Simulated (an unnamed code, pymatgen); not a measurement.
# The cell of KTaO₃ by eight functionals, against the measured one

KTaO₃ in the cubic space group Pm3̄m, a = 3.988 Å, as measured (doi:10.1107/S0108768100003906). The cell and the atoms were relaxed at zero pressure with eight functionals in the unnamed code.

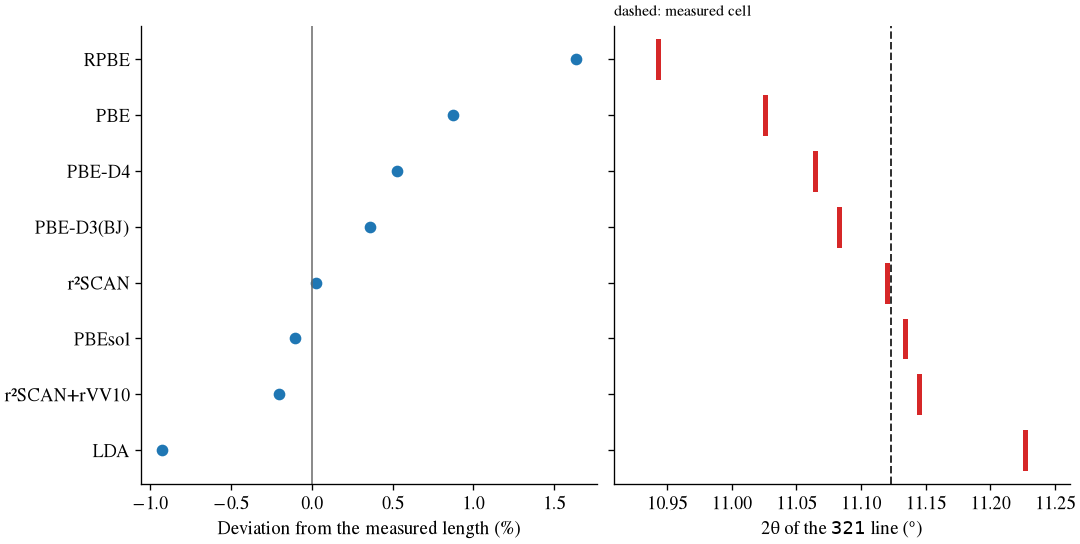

r²SCAN comes closest to the measured volume (+0.1 %); LDA gives the smallest cell (−2.8 %) and RPBE the largest (+5.0 %). LDA, PBEsol and PBE follow in their usual order: LDA binds most strongly, PBE least. The dispersion correction in PBE-D3(BJ) makes the cell's volume 1.5 % smaller than with PBE alone. In a powder pattern that matters: with X-rays of 0.2066 Å the (321) line stands at 11.12° for the measured cell and between 10.94° and 11.23° for the computed ones, a smaller cell giving the larger angle. The computed cells leave out thermal expansion and zero-point motion, which usually make a real cell slightly larger; it was measured at 298 K.

| functional | a (Å) | volume (%) |
| --- | --- | --- |
| measured | 3.988 |  |
| LDA | 3.951 | −2.8 |
| r²SCAN+rVV10 | 3.980 | −0.6 |
| PBEsol | 3.984 | −0.3 |
| r²SCAN | 3.989 | +0.1 |
| PBE-D3(BJ) | 4.003 | +1.1 |
| PBE-D4 | 4.009 | +1.6 |
| PBE | 4.023 | +2.6 |
| RPBE | 4.054 | +5.0 |

Measured cost of the runs behind these results (KTaO3), all on 4 threads of Arm Neoverse V2, shared host:

| program | run | level | atoms | k-mesh | cutoff | wall time |
| --- | --- | --- | --- | --- | --- | --- |
| pymatgen | X-ray powder pattern | – | – | – | – | 1.5 s |
| unnamed code | cell relaxation | PBE | 5 | 7×7×7 | 420 eV | 4 s |
| unnamed code | cell relaxation | LDA | 5 | 7×7×7 | 420 eV | 3 s |
| unnamed code | cell relaxation | PBEsol | 5 | 7×7×7 | 420 eV | 1.9 s |
| unnamed code | cell relaxation | PBE-D3(BJ) | 5 | 7×7×7 | 420 eV | 2.8 s |
| unnamed code | cell relaxation | PBE-D4 | 5 | 7×7×7 | 420 eV | 3.3 s |
| unnamed code | cell relaxation | RPBE | 5 | 7×7×7 | 420 eV | 3.4 s |
| unnamed code | cell relaxation | r2SCAN | 5 | 7×7×7 | 500 eV | 3.9 s |
| unnamed code | cell relaxation | r2SCAN+rVV10 | 5 | 7×7×7 | 500 eV | 6.7 s |
